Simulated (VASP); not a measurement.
# Bands of Mg₂Sn along high-symmetry lines, by element

Mg₂Sn (space group Fm3̄m, No. 225), a = 6.739 Å. An r²SCAN calculation with spin–orbit coupling by VASP (a plane-wave cutoff of 350 eV and 6 × 6 × 6 k-points). The size of the dots shows how much of each state lies on each element, as shares of the weight projected on atoms.

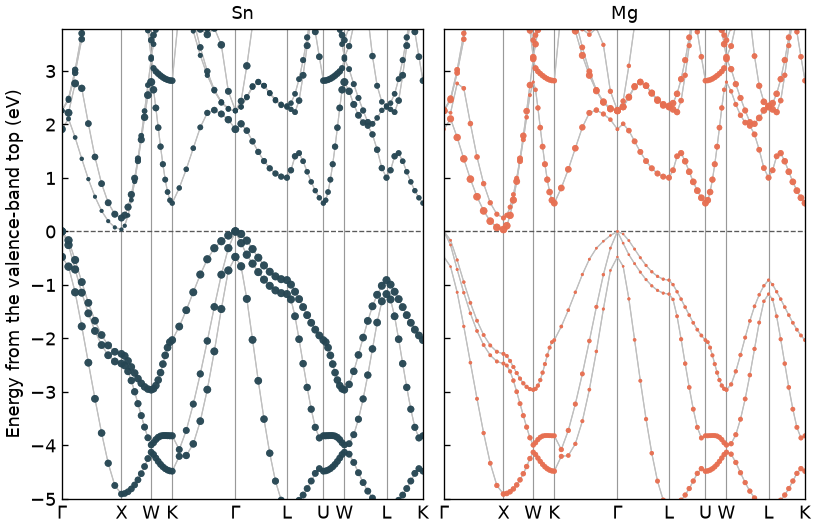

At the valence-band top, at Γ, 93 % of the weight lies on Sn and 7 % on Mg. At the conduction-band bottom, at X, 78 % of the weight lies on Mg and 22 % on Sn. Along this path the valence-band top lies at Γ and the conduction-band bottom at X. That makes an indirect gap of 0.04 eV. Vertical transitions start at 1.91 eV, at Γ.

Run time: 6.1 min on 4 MPI ranks of AMD EPYC 7R43 (Zen 3), shared host (VASP, SCF and bands, r2SCAN, spin-orbit, Mg2Sn, 3 atoms, k-mesh 6×6×6, cutoff 350 eV).
